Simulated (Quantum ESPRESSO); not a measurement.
**NaNiO2: parallel and opposed starts**

Wanted: the moments of NaNiO2 and the energy of each order that was tried.

Main program and level: Quantum ESPRESSO 7.5; PBEsol with U = 6 eV on Ni d (ortho-atomic projectors); plane waves with GBRV 1.5 PBEsol potentials, no spin-orbit coupling.

**What experiment says.**

“Ordering and Spin Waves in NaNiO2 : A Stacked Quantum Ferromagnet” (2004, arxiv:cond-mat/0409727) reports for NaNiO2, monoclinic Jahn-Teller distorted layered structure, by neutron diffraction (30 g polycrystalline, solid-state synthesis in O2): moment (ordered moment per Ni, approximate) about 1 μB [only stated as consistent with modelling of very weak magnetic Bragg peaks; no refined …].

## Step 1: The starting structure

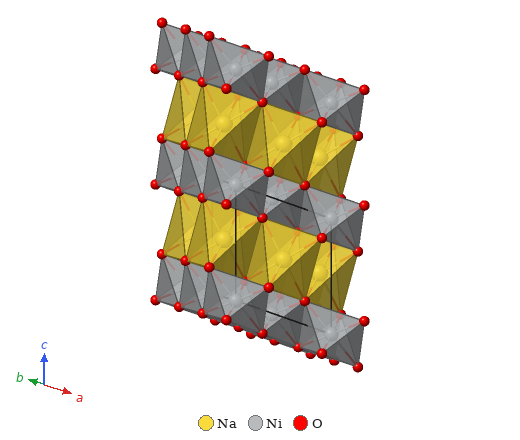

The starting structure, seen slightly off an axis (sodium yellow, nickel light grey, oxygen red). 1×2×2 cells are drawn. This picture shows the conventional cell, with its axes. Some periodic images of atoms are drawn too.

The cell comes from the Crystallography Open Database.

## Step 2: Start 1: ferro +

The signs are those of the starting moments on the seeded atoms, the atoms that are given a moment.

File pw.in:

```
&CONTROL
  calculation = 'scf'
  prefix = 'pwscf'
  outdir = './tmp'
  pseudo_dir = './pseudo'
  disk_io = 'nowf'
/
&SYSTEM
  ibrav = 0
  nat = 4
  ntyp = 3
  ecutwfc = 40
  ecutrho = 280
  nbnd = 29
  occupations = 'smearing'
  smearing = 'fd'
  degauss = 0.00999582
  nspin = 2
  starting_magnetization(1) = 0
  starting_magnetization(2) = 0.1111
  starting_magnetization(3) = 0
/
&ELECTRONS
  conv_thr = 8d-09
  electron_maxstep = 150
  mixing_beta = 0.3
/
ATOMIC_SPECIES
Na     22.9898 na_pbesol_v1.5.uspp.F.UPF
Ni     58.6934 ni_pbesol_v1.4.uspp.F.UPF
O      15.9990 o_pbesol_v1.2.uspp.F.UPF
CELL_PARAMETERS bohr
   5.0361201221   -2.7023083582    0.0000000000
   5.0361201221    2.7023083582    0.0000000000
  -3.6994398490    0.0000000000    9.8946013358
ATOMIC_POSITIONS crystal
Na      0.5000000000    0.5000000000    0.5000000000
Ni      0.0000000000    0.0000000000    0.0000000000
O       0.2780000000    0.2780000000    0.7950000000
O       0.7220000000    0.7220000000    0.2050000000
K_POINTS automatic
8 8 4 0 0 0
HUBBARD {ortho-atomic}
U Ni-3d 6.0000
```

The run is started by

```console
$ OMP_NUM_THREADS=1 mpirun -n 4 pw.x -nk 4 -in pw.in > pw.out
```

What it wrote:

```text
Program PWSCF v.7.5 starts

     Message from routine setup:
     using ibrav=0 with symmetry is DISCOURAGED, use correct ibrav instead

     K-points division:     npool     =       4
     Subspace diagonalization in iterative solution of the eigenvalue problem:

     G-vector sticks info
     --------------------
     sticks:   dense  smooth     PW     G-vecs:    dense   smooth      PW
     Sum         613     343    117                21345     9199    1841

     Using Slab Decomposition

     bravais-lattice index     =            0
     lattice parameter (alat)  =       5.7153  a.u.
     unit-cell volume          =     269.3142 (a.u.)^3
     number of atoms/cell      =            4
     number of atomic types    =            3
     number of electrons       =        39.00
     number of Kohn-Sham states=           29
     kinetic-energy cutoff     =      40.0000  Ry
     charge density cutoff     =     280.0000  Ry
     scf convergence threshold =      8.0E-09
     mixing beta               =       0.3000
     number of iterations used =            8  plain     mixing
     Exchange-correlation= SLA  PW   PSX  PSC
                           (   1   4  10   8   0   0   0)
     Hubbard projectors: ortho-atomic
     Hubbard parameters of DFT+U (Dudarev formulation) in eV:
     U(Ni-3d) =  6.0000

     Internal variables: lda_plus_u =T, lda_plus_u_kind = 0

     Internal variables: orbital_resolved =F, hub_pot_fix =F, apply_U = F

     celldm(1)=   5.715328  celldm(2)=   0.000000  celldm(3)=   0.000000
     celldm(4)=   0.000000  celldm(5)=   0.000000  celldm(6)=   0.000000

     crystal axes: (cart. coord. in units of alat)
               a(1) = (   0.881160  -0.472818   0.000000 )
               a(2) = (   0.881160   0.472818   0.000000 )
               a(3) = (  -0.647284   0.000000   1.731239 )

     reciprocal axes: (cart. coord. in units 2 pi/alat)
               b(1) = (  0.567434 -1.057490  0.212155 )
               b(2) = (  0.567434  1.057490  0.212155 )
               b(3) = ( -0.000000  0.000000  0.577621 )

     PseudoPot. # 1 for Na read from file:
     na_pbesol_v1.5.uspp.F.UPF
     Pseudo is Ultrasoft, Zval =  9.0
     Generated by new atomic code, or converted to UPF format
     Using radial grid of  819 points,  5 beta functions with:
                l(1) =   0
                l(2) =   0
                l(3) =   1
                l(4) =   1
                l(5) =   2
     Q(r) pseudized with  8 coefficients,  rinner =    1.250   1.250   1.250
                                                       1.250   1.250

     PseudoPot. # 2 for Ni read from file:
     ni_pbesol_v1.4.uspp.F.UPF
     Pseudo is Ultrasoft + core correction, Zval = 18.0
     Generated by new atomic code, or converted to UPF format
     Using radial grid of  865 points,  6 beta functions with:
                l(1) =   0
                l(2) =   0
                l(3) =   1
                l(4) =   1
                l(5) =   2
                l(6) =   2
     Q(r) pseudized with 10 coefficients,  rinner =    0.980   0.980   0.980
                                                       0.980   0.980

     PseudoPot. # 3 for O  read from file:
     o_pbesol_v1.2.uspp.F.UPF
     Pseudo is Ultrasoft + core correction, Zval =  6.0
     Generated by new atomic code, or converted to UPF format
     Using radial grid of  737 points,  5 beta functions with:
                l(1) =   0
                l(2) =   0
                l(3) =   1
                l(4) =   1
                l(5) =   2
     Q(r) pseudized with  8 coefficients,  rinner =    0.900   0.900   0.900
                                                       0.900   0.900

     atomic species   valence    mass     pseudopotential
     Na                9.00    22.98980     Na( 1.00)
     Ni               18.00    58.69340     Ni( 1.00)
     O                 6.00    15.99900     O ( 1.00)

     Starting magnetic structure
     atomic species   magnetization
     Na              0.000
     Ni              0.111
     O               0.000

      4 Sym. Ops., with inversion, found

   Cartesian axes

     site n.     atom                  positions (alat units)
         1        Na     tau(   1) = (   0.5575183   0.0000000   0.8656197  )
         2        Ni     tau(   2) = (   0.0000000   0.0000000   0.0000000  )
         3        O      tau(   3) = (  -0.0246656   0.0000000   1.3763353  )
         4        O      tau(   4) = (   1.1397022  -0.0000000   0.3549041  )

     number of k points=    78  Fermi-Dirac smearing, width (Ry)=  0.0100
                       cart. coord. in units 2pi/alat
        k(    1) = (   0.0000000   0.0000000   0.0000000), wk =   0.0039062
        k(    2) = (   0.0000000   0.0000000   0.1444052), wk =   0.0078125
        k(    3) = (   0.0000000   0.0000000  -0.2888104), wk =   0.0039062
        k(    4) = (   0.0709292   0.1321863   0.0265193), wk =   0.0156250
        k(    5) = (   0.0709292   0.1321863   0.1709246), wk =   0.0156250
        [... 73 further k-points ...]

     Dense  grid:    21345 G-vectors     FFT dimensions: (  32,  32,  60)

     Smooth grid:     9199 G-vectors     FFT dimensions: (  24,  24,  45)

     Check: negative core charge=   -0.000009
     Generating pointlists ...
     new r_m :   0.3125 (alat units)  1.7858 (a.u.) for type    1
     new r_m :   0.2662 (alat units)  1.5212 (a.u.) for type    2
     new r_m :   0.2662 (alat units)  1.5212 (a.u.) for type    3

     Initial potential from superposition of free atoms

     starting charge      36.9936, renormalised to      39.0000

     STARTING HUBBARD OCCUPATIONS:

     =================== HUBBARD OCCUPATIONS ===================
     ------------------------ ATOM    2 ------------------------
     Tr[ns(  2)] (up, down, total) =   5.00000  3.00000  8.00000
     Atomic magnetic moment for atom   2 =   2.00000
     [... lines left out ...]
     Number of occupied Hubbard levels =    8.0000

     Atomic wfc used for Hubbard projectors are orthogonalized

     Starting wfcs are   26 randomized atomic wfcs +    3 random wfcs

     Self-consistent Calculation

     iteration #  1     ecut=    40.00 Ry     beta= 0.30
     Davidson diagonalization with overlap
     ethr =  1.00E-02,  avg # of iterations =  5.4

     =================== HUBBARD OCCUPATIONS ===================
     ------------------------ ATOM    2 ------------------------
     Tr[ns(  2)] (up, down, total) =   4.61369  1.40754  6.02123
     Atomic magnetic moment for atom   2 =   3.20614
     [... lines left out ...]
     Number of occupied Hubbard levels =    6.0212

     total energy              =    -499.71785411 Ry
     estimated scf accuracy    <      10.94955975 Ry

     total magnetization       =     3.30 Bohr mag/cell
     absolute magnetization    =     3.37 Bohr mag/cell

     iteration #  2     ecut=    40.00 Ry     beta= 0.30
     Davidson diagonalization with overlap
     ethr =  1.00E-02,  avg # of iterations =  2.5

     total energy              =    -501.61486774 Ry
     estimated scf accuracy    <       7.16380749 Ry

     total magnetization       =     0.77 Bohr mag/cell
     absolute magnetization    =     0.78 Bohr mag/cell

     iteration #  3     ecut=    40.00 Ry     beta= 0.30
     Davidson diagonalization with overlap
     ethr =  1.00E-02,  avg # of iterations =  2.0

     total energy              =    -502.37239400 Ry
     estimated scf accuracy    <       0.65541292 Ry

     total magnetization       =     2.91 Bohr mag/cell
     absolute magnetization    =     2.92 Bohr mag/cell

     [... further iterations left out ...]

     iteration # 16     ecut=    40.00 Ry     beta= 0.30
     Davidson diagonalization with overlap
     ethr =  2.53E-09,  avg # of iterations =  1.1

     total energy              =    -502.57576090 Ry
     estimated scf accuracy    <       0.00000017 Ry

     total magnetization       =     1.00 Bohr mag/cell
     absolute magnetization    =     1.51 Bohr mag/cell

     iteration # 17     ecut=    40.00 Ry     beta= 0.30
     Davidson diagonalization with overlap
     ethr =  4.30E-10,  avg # of iterations =  1.4

     total energy              =    -502.57576121 Ry
     estimated scf accuracy    <       0.00000010 Ry

     total magnetization       =     1.00 Bohr mag/cell
     absolute magnetization    =     1.51 Bohr mag/cell

     iteration # 18     ecut=    40.00 Ry     beta= 0.30
     Davidson diagonalization with overlap
     ethr =  2.62E-10,  avg # of iterations =  1.6

     total energy              =    -502.57576141 Ry
     estimated scf accuracy    <       0.00000004 Ry

     total magnetization       =     1.00 Bohr mag/cell
     absolute magnetization    =     1.51 Bohr mag/cell

     iteration # 19     ecut=    40.00 Ry     beta= 0.30
     Davidson diagonalization with overlap
     ethr =  1.04E-10,  avg # of iterations =  1.8

     Magnetic moment per site  (integrated on atomic sphere of radius R)
     atom   1 (R=0.312)  charge=  7.9746  magn=  0.0012
     atom   2 (R=0.266)  charge= 15.2721  magn=  1.1655
     atom   3 (R=0.266)  charge=  5.3044  magn= -0.0955
     atom   4 (R=0.266)  charge=  5.3044  magn= -0.0955

     End of self-consistent calculation

     =================== HUBBARD OCCUPATIONS ===================
     ------------------------ ATOM    2 ------------------------
     Tr[ns(  2)] (up, down, total) =   4.68666  3.48776  8.17442
     Atomic magnetic moment for atom   2 =   1.19890
     [... lines left out ...]
     Number of occupied Hubbard levels =    8.1744

     Number of k-points >= 100: set verbosity='high' to print the bands.

     the Fermi energy is     8.5639 ev

!    total energy              =    -502.57576162 Ry
     estimated scf accuracy    <          6.4E-09 Ry
     smearing contrib. (-TS)   =      -0.00344332 Ry
     internal energy E=F+TS    =    -502.57231830 Ry

     The total energy is F=E-TS. E is the sum of the following terms:
     one-electron contribution =    -345.27798746 Ry
     hartree contribution      =     191.11183107 Ry
     xc contribution           =     -63.67691963 Ry
     ewald contribution        =    -284.86759724 Ry
     Hubbard energy            =       0.13835496 Ry

     total magnetization       =     1.00 Bohr mag/cell
     absolute magnetization    =     1.51 Bohr mag/cell

     convergence has been achieved in  19 iterations

=------------------------------------------------------------------------------=
   JOB DONE.
=------------------------------------------------------------------------------=
```

Wall time 30 s (4 MPI ranks of Intel Xeon Platinum 8488C (Sapphire Rapids), shared host); peak memory 0.44 GiB.

Spin moment in the atom's sphere by atom:

```csv
atom,spin moment in the atom's sphere (μB)
Na1,0.00
Ni2,1.17
O3,-0.10
O4,-0.10
```

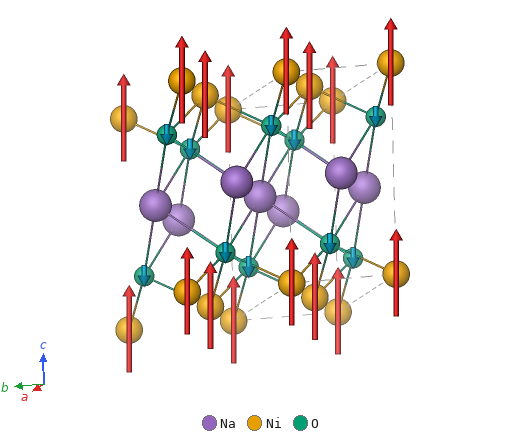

Spin moment in the atom's sphere as arrows, the longest 1.17 μB. Up and down stand for the sign. Arrows give size and sign along the axis of quantisation, drawn up and down the page. Each arrow also spans its atom, so small moments look longer than they are. The two directions have two colours. 1×2×1 conventional cells are drawn. Some periodic images of atoms are drawn too.

Numbers from this step:

```yaml
smearing_term_ts: 0.04685 eV
magnetization: 1.001 μB
absolute_magnetization: 1.51 μB
final_state: ferromagnetic
```

[end of part 1 of 3]

[Logs and program files are shortened in this print: banners, set-up blocks, solver, clock and traceback lines can be left out without a mark of their own.]

[Logs are printed without paths, hosts, clocks, repeated set-up lines and the standing remarks that a program may print on its own settings, such as how far it seeks lower states.]

[Hosts, paths, dates, database ids (printed as entryN), source tags and the programs' standing remarks are cut or masked in the printed files.]

[Where a cell is said to come from a database of computed structures, the database is the Materials Project.]
